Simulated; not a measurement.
# ZrSeS: properties of a relaxed candidate, part 2 of 2

The task, for ZrSeS: see whether it has a gap, which orbitals make up the states near it and how charge is shared, tighten the relaxation and compute its phonons.

DFT PBE, scalar-relativistic, plane waves, PAW. Earlier steps stand in the parts before.

## (3) Relaxing to 0.001 eV/Å, on the response runs' mesh and smearing

Input file input.yaml:

```yaml
crystal:
  lattice:
    - [3.7411018865, -3.25e-07, 0.0]
    - [-1.8705506618, 3.2398894344, 0.0]
    - [0.0, 0.0, 29.63202476]
  atoms:
    - { symbol: Zr, position: [0.0, 0.0, 0.2830144371] }
    - { symbol: Se, position: [0.6666666667, 0.3333333333, 0.3383293451] }
    - { symbol: S, position: [0.3333333333, 0.6666666667, 0.2361743985] }
  periodic: [true, true, false]
basis:
  ecutwfc: 420
kpoints:
  mp_grid: { grid: [12, 12, 1] }
hamiltonian:
  xc: pbe
scf:
  occupations: { method: fixed }
output:
  forces: true
  stress: true
  eigenvalues: true
  write_density: true
  write_potential: true
  elf: true
  volumetric_format: npy
relax:
  adjacent_minimum: "off"
  f_tol: 0.001
  max_steps: 60
  cell: { stress_2d_tol: 0.005 }
```

Run with:

```sh
> dft run input.yaml --threads 1 --pin off --max-ram 2048MiB --backend cpu --events-out ev --progress --plain --runs-dir out
```

Standard output, cut to the lines that bear on the results:

```text
Warning: RAYON_NUM_THREADS=1 ignored (pool sized by the plan → 1); use --threads N
[...]
Pseudopotentials: kind: paw
Pseudopotential: Zr, paw, valence charge 12, recommended cutoff 420 eV (normal), Zr.paw
Pseudopotential: Se, paw, valence charge 16, recommended cutoff 420 eV (normal), Se.paw
Pseudopotential: S, paw, valence charge 6, recommended cutoff 420 eV (normal), S.paw
Functional definition: PBE
[...]
Crystal: 3 atoms, lattice volume = 359.163 Å³
Basis set: ecut = 420 eV, 7059 PW (Γ), exchange–correlation on 54×54×400 points (8 copies of the dense FFT grid, shifted against one another)
Bands: 21, of which v1, the nominal top of the filled ones, is band 17 counted from 1 (16 counted from 0)
Symmetry: 6 space group operations
Space group: P3m1 (ITA 156), of the structure as read, at distance tolerance 7.1e-5 Å
k-points: 19 of 144 (time reversal used)
[...]
SCF iter   1: F=—  HF=-10559.360785 eV  |F-HF|=—  |Δ(HF+E_count)|=         —  Δρ=9.12e-4  dr2=1.61e-2  ethr=1.77e-3  ⟨swp⟩=6.6  Hψ=2084  notcnv=0  defer=37
[...]
WARN: The output density's exchange-correlation potential varies sharply where the density is thin. Do not read a vacuum level from v_tot or v_xc, or from such a field of the output density. On a cell that repeats whose density bears no net charge and no dipole along the vacuum's axis use [...]
E sigma→0 (E₀):  -10559.360006 eV
Fermi energy:    -5.867794 eV
[...]
--- Forces (eV/Å), atoms counted from 1 ---
  atom   1  Zr     0.00000000     0.00000000     0.00069444
  atom   2  Se    -0.00000000    -0.00000000    -0.00069679
  atom   3  S      0.00000000     0.00000000     0.00000223
[...]
--- 2D stress c σ (N/m, compression-positive) ---
       -0.000839      -0.000000       0.000000
       -0.000000      -0.000839       0.000000
        0.000000       0.000000       0.000000
  P = ½ c Tr σ = -0.0008 N/m
--- Band table (eV; the first three rows and the last of 19) ---
[... band rows left out ...]
[...]
--- Relaxed structure (1 steps of the walk, 1 accepted, 1 SCFs on fresh bases) ---
  F+E_penalty+E_count = -10559.36000612 eV   max|allowed force component| = 6.967e-4 eV/Å   (the final SCF, on the basis selected at the relaxed cell)
  cell:  # Å, volume = 359.1625 Å³
    - [3.741101886526046, -3.249952332818393e-7, 0.0]
    - [-1.870550661808895, 3.2398894343750606, 0.0]
    - [0.0, 0.0, 29.63202476]
  atoms:
    - { symbol: Zr, position: [0.0, 0.0, 0.28301443710000007] }
    - { symbol: Se, position: [0.6666666666666666, 0.3333333333333333, 0.33832934510000007] }
    - { symbol: S, position: [0.3333333333333333, 0.6666666666666667, 0.23617439850000005] }
```

It took 37 s on 1 thread of Arm Neoverse V1, shared host; peak memory 0.55 GiB.

Relaxation path:

| step | energy from step 1 (eV/cell) | largest force component (eV/Å) | area (Å²) |
| --- | --- | --- | --- |
| 1 | 0.0000 | 0.0007 | 12.121 |
| 2 | 0.0000 | 0.0007 | 12.121 |

Step 1 is the start. The plane-wave basis is chosen anew at step 2, where the geometry repeats and the energy can jump.

```csv
,before,after
a (Å),3.741,3.741
b (Å),3.741,3.741
γ (°),120.0,120.0
area (Å²/atom),4.04,4.04
thickness between outermost nuclei (Å),3.03,3.03
shortest distance (Å),2.567,2.567
layer group,p3m1 (No. 69),p3m1 (No. 69)
```

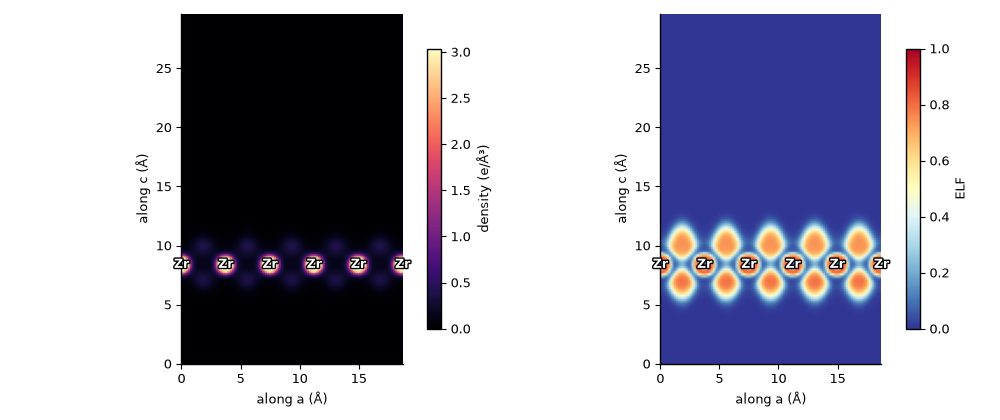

Density (left) and ELF (right) in a lattice plane of the grid's cell (edges 3.74 and 29.63 Å, at 0.000 of the third edge), which holds Zr. Only atoms in the plane are labelled; the density scale stops at 3.04 e/Å³. Both are smooth fields of the valence electrons: close to the nuclei they are not physical.

Maxima of ELF outside the ion cores: 0.91 beside S, off the lines to its neighbours, 0.8 Å from S; 0.87 beside Se, off the lines to its neighbours, 0.9 Å from Se.

## (4) Phonons on a q mesh

Changes to input.yaml since step 3:

```diff
@@ -19,13 +19,13 @@
 output:
-  forces: true
-  stress: true
   eigenvalues: true
-  write_density: true
-  write_potential: true
-  elf: true
-  volumetric_format: npy
-relax:
-  adjacent_minimum: "off"
-  f_tol: 0.001
-  max_steps: 60
-  cell: { stress_2d_tol: 0.005 }
+phonons:
+  method: dfpt
+  eigenvectors: true
+  qmesh: [3, 3, 1]
+  temperatures: { t_max: 1000, t_step: 100 }
+  qpath:
+    path:
+      - [[0.0, 0.0, 0.0], [0.5, 0.0, 0.0], [0.33333333, 0.33333333, 0.0], [0.0, 0.0, 0.0], [0.0, 0.0, 0.5], [0.5, 0.0, 0.5], [0.33333333, 0.33333333, 0.5], [0.0, 0.0, 0.5]]
+      - [[0.5, 0.0, 0.5], [0.5, 0.0, 0.0]]
+      - [[0.33333333, 0.33333333, 0.5], [0.33333333, 0.33333333, 0.0]]
+    npoints: 8
```

Run with:

```sh
> dft run input.yaml --threads 1 --pin off --max-ram 2048MiB --backend cpu --events-out ev --progress --plain --runs-dir out
```

Standard output:

```text
Warning: RAYON_NUM_THREADS=1 ignored (pool sized by the plan → 1); use --threads N
[... 10 set-up lines as earlier in the session ...]
Crystal: 3 atoms, lattice volume = 359.163 Å³
Basis set: ecut = 420 eV, 7059 PW (Γ), exchange–correlation on 54×54×400 points (8 copies of the dense FFT grid, shifted against one another)
Bands: 21, of which v1, the nominal top of the filled ones, is band 17 counted from 1 (16 counted from 0)
[... 1 set-up line as earlier in the session ...]
k-points: 19 of 144 (time reversal used)
[... 10 set-up lines as earlier in the session ...]
SCF iter   1: F=—  HF=-10559.360768 eV  |F-HF|=—  |Δ(HF+E_count)|=         —  Δρ=9.11e-4  dr2=1.61e-2  ethr=1.77e-3  ⟨swp⟩=6.6  Hψ=2084  notcnv=0  defer=37
preconditioner: auto → none  [insulator: Δε(μ)=0.746 eV  Ē_g=7.502 eV  n_scr=16 (ndim 8)  ℏωp=7.8 eV  f_vac=0.772  ε∞_Penn≈2.1]
SCF iter   2: F=—  HF=-10559.378470 eV  |F-HF|=—  |Δ(HF+E_count)|=   1.77e-2  Δρ=2.07e-3  dr2=1.87e-1  ethr=4.72e-5  ⟨swp⟩=4.8  Hψ=1006  notcnv=0  defer=38
SCF iter   3: F=—  HF=-10559.359454 eV  |F-HF|=—  |Δ(HF+E_count)|=   1.90e-2  Δρ=3.65e-4  dr2=1.71e-3  ethr=4.72e-5  ⟨swp⟩=4.3  Hψ=756  notcnv=0  defer=38
SCF iter   4: F=—  HF=-10559.359667 eV  |F-HF|=—  |Δ(HF+E_count)|=   2.14e-4  Δρ=2.24e-4  dr2=3.86e-4  ethr=5.03e-6  ⟨swp⟩=2.7  Hψ=691  notcnv=0  defer=38
SCF iter   5: F=—  HF=-10559.359868 eV  |F-HF|=—  |Δ(HF+E_count)|=   2.00e-4  Δρ=8.65e-5  dr2=3.23e-5  ethr=1.13e-6  ⟨swp⟩=2.8  Hψ=643  notcnv=0  defer=38
SCF iter   6: F=—  HF=-10559.360003 eV  |F-HF|=—  |Δ(HF+E_count)|=   1.35e-4  Δρ=2.67e-5  dr2=1.71e-6  ethr=9.50e-8  ⟨swp⟩=3.2  Hψ=681  notcnv=0  defer=38
SCF iter   7: F=—  HF=-10559.360006 eV  |F-HF|=—  |Δ(HF+E_count)|=   2.98e-6  Δρ=6.26e-6  dr2=1.61e-7  ethr=5.03e-9  ⟨swp⟩=3.5  Hψ=903  notcnv=0  defer=36
SCF iter   8: F=—  HF=-10559.360006 eV  |F-HF|=—  |Δ(HF+E_count)|=   2.56e-7  Δρ=1.50e-6  dr2=5.36e-9  ethr=4.72e-10  ⟨swp⟩=3.0  Hψ=722  notcnv=0  defer=35
SCF iter   9: F=—  HF=-10559.360006 eV  |F-HF|=—  |Δ(HF+E_count)|=   1.40e-8  Δρ=3.72e-7  dr2=3.15e-10  ethr=1.58e-11  ⟨swp⟩=2.9  Hψ=824  notcnv=0  defer=35
SCF iter  10: F=—  HF=-10559.360006 eV  |F-HF|=—  |Δ(HF+E_count)|=   1.94e-9  Δρ=1.52e-7  dr2=4.93e-11  ethr=1.00e-12  ⟨swp⟩=3.1  Hψ=858  notcnv=0  defer=35
SCF iter  11: F=—  HF=-10559.360006 eV  |F-HF|=—  |Δ(HF+E_count)|=   1.75e-9  Δρ=4.17e-8  dr2=1.50e-11  ethr=1.00e-12  ⟨swp⟩=18.1  Hψ=3287  notcnv=0
SCF iter  12: F=—  HF=-10559.360006 eV  |F-HF|=—  |Δ(HF+E_count)|=  3.84e-10  Δρ=4.94e-8  dr2=9.79e-11  ethr=1.00e-12  ⟨swp⟩=8.3  Hψ=2003  notcnv=0  recentre
SCF iter  13: F=-10559.360006 eV  HF=-10559.360006 eV  |F-HF|=8.00e-11  |Δ(HF+E_count)|=  5.46e-12  Δρ=1.59e-8  dr2=2.03e-12  ethr=1.00e-12  ⟨swp⟩=6.8  Hψ=2048  notcnv=0
SCF 1 converged in 13 iterations: F = -10559.360006 eV  dr2 = 2.03e-12
NSCF: frozen V_eff on 19 k-points
NSCF: frozen V_eff on 43 k-points
DFPT response loops at q = (0, 0, 0) (fractional): preconditioner auto → none (the input reference at scf.mixing.eps_inf says where Resta's filter doesn't serve); β = 0.50; Broyden in place of MSR1
NSCF: frozen V_eff on 156 k-points
DFPT response loops at q = (0, 0.3333333333333333, 0) (fractional): mixed as the last ones told, above
phonons.qmesh, q = [0.0000, 0.3333, 0.0000]: its response loops start from zero, take more passes and end by a threshold: the memory limit or budget leaves too little room for the subspace of the ground state's own states beside the solves, or none could be made (phonons.method)
```

Run time: 14 min. Hardware: 1 thread of Arm Neoverse V1, shared host.

The run hit its time limit, so its numbers aren't used.

## (5) Zone-centre modes

Changes to input.yaml since step 4:

```diff
@@ -23,9 +23 @@
   eigenvectors: true
-  qmesh: [3, 3, 1]
-  temperatures: { t_max: 1000, t_step: 100 }
-  qpath:
-    path:
-      - [[0.0, 0.0, 0.0], [0.5, 0.0, 0.0], [0.33333333, 0.33333333, 0.0], [0.0, 0.0, 0.0], [0.0, 0.0, 0.5], [0.5, 0.0, 0.5], [0.33333333, 0.33333333, 0.5], [0.0, 0.0, 0.5]]
-      - [[0.5, 0.0, 0.5], [0.5, 0.0, 0.0]]
-      - [[0.33333333, 0.33333333, 0.5], [0.33333333, 0.33333333, 0.0]]
-    npoints: 8
```

Run with:

```sh
> dft run input.yaml --threads 1 --pin off --max-ram 2048MiB --backend cpu --events-out ev --progress --plain --runs-dir out
```

Standard output:

```text
Warning: RAYON_NUM_THREADS=1 ignored (pool sized by the plan → 1); use --threads N
[... 10 set-up lines as earlier in the session ...]
Crystal: 3 atoms, lattice volume = 359.163 Å³
Basis set: ecut = 420 eV, 7059 PW (Γ), exchange–correlation on 54×54×400 points (8 copies of the dense FFT grid, shifted against one another)
Bands: 21, of which v1, the nominal top of the filled ones, is band 17 counted from 1 (16 counted from 0)
[... 1 set-up line as earlier in the session ...]
k-points: 43 of 144 (irreducible under 2 space group operations, time reversal used)
[... 10 set-up lines as earlier in the session ...]
SCF iter   1: F=—  HF=-10559.361041 eV  |F-HF|=—  |Δ(HF+E_count)|=         —  Δρ=9.13e-4  dr2=1.61e-2  ethr=1.77e-3  ⟨swp⟩=6.6  Hψ=4713  notcnv=0  defer=84
preconditioner: auto → none  [insulator: Δε(μ)=0.746 eV  Ē_g=7.502 eV  n_scr=16 (ndim 8)  ℏωp=7.8 eV  f_vac=0.772  ε∞_Penn≈2.1]
SCF iter   2: F=—  HF=-10559.378501 eV  |F-HF|=—  |Δ(HF+E_count)|=   1.75e-2  Δρ=2.07e-3  dr2=1.87e-1  ethr=4.73e-5  ⟨swp⟩=4.9  Hψ=2315  notcnv=0  defer=86
SCF iter   3: F=—  HF=-10559.359460 eV  |F-HF|=—  |Δ(HF+E_count)|=   1.90e-2  Δρ=3.70e-4  dr2=1.76e-3  ethr=4.73e-5  ⟨swp⟩=4.3  Hψ=1667  notcnv=0  defer=86
SCF iter   4: F=—  HF=-10559.359660 eV  |F-HF|=—  |Δ(HF+E_count)|=   2.01e-4  Δρ=2.27e-4  dr2=3.99e-4  ethr=5.17e-6  ⟨swp⟩=2.7  Hψ=1566  notcnv=0  defer=86
SCF iter   5: F=—  HF=-10559.359861 eV  |F-HF|=—  |Δ(HF+E_count)|=   2.00e-4  Δρ=8.61e-5  dr2=2.75e-5  ethr=1.17e-6  ⟨swp⟩=2.8  Hψ=1478  notcnv=0  defer=86
SCF iter   6: F=—  HF=-10559.360002 eV  |F-HF|=—  |Δ(HF+E_count)|=   1.41e-4  Δρ=2.66e-5  dr2=1.65e-6  ethr=8.10e-8  ⟨swp⟩=3.4  Hψ=1631  notcnv=0  defer=86
SCF iter   7: F=—  HF=-10559.360006 eV  |F-HF|=—  |Δ(HF+E_count)|=   3.77e-6  Δρ=6.48e-6  dr2=1.91e-7  ethr=4.84e-9  ⟨swp⟩=3.5  Hψ=2006  notcnv=0  defer=84
SCF iter   8: F=—  HF=-10559.360006 eV  |F-HF|=—  |Δ(HF+E_count)|=   2.03e-7  Δρ=1.62e-6  dr2=7.73e-9  ethr=5.62e-10  ⟨swp⟩=3.3  Hψ=1688  notcnv=0  defer=84
SCF iter   9: F=—  HF=-10559.360006 eV  |F-HF|=—  |Δ(HF+E_count)|=   1.21e-8  Δρ=4.11e-7  dr2=4.72e-10  ethr=2.27e-11  ⟨swp⟩=2.8  Hψ=1824  notcnv=0  defer=84
SCF iter  10: F=-10559.360006 eV  HF=-10559.360006 eV  |F-HF|=2.08e-9  |Δ(HF+E_count)|=   1.60e-9  Δρ=1.55e-7  dr2=5.04e-11  ethr=1.00e-12  ⟨swp⟩=19.3  Hψ=8381  notcnv=0
SCF 1 converged in 10 iterations: F = -10559.360006 eV  dr2 = 5.04e-11
DFPT response loops at Γ: preconditioner auto → none (the input reference at scf.mixing.eps_inf says where Resta's filter doesn't serve); β = 0.50; Broyden in place of MSR1
```

Run time: 4.8 min. Hardware: 1 thread of Arm Neoverse V1, shared host.

The run hit its time limit, so its numbers aren't used.

## (6) Summary of results

What follows sums up all 2 parts.

```
     quantity                          value
          gap  0.74 eV, indirect on the path
Bader charges  Zr +2.00, Se -0.93, S -1.07 e
```

**Reading.** The gap is 0.74 eV, with the valence top at Γ and the conduction bottom at M on the path. Of the projected weight, the top eV of the valence band is Se 4p (58 %) and S 3p (30 %), and the lowest eV of the conduction band Zr 4d (79 %). By Bader's charges (2.0 e at most) the bonding is polar.
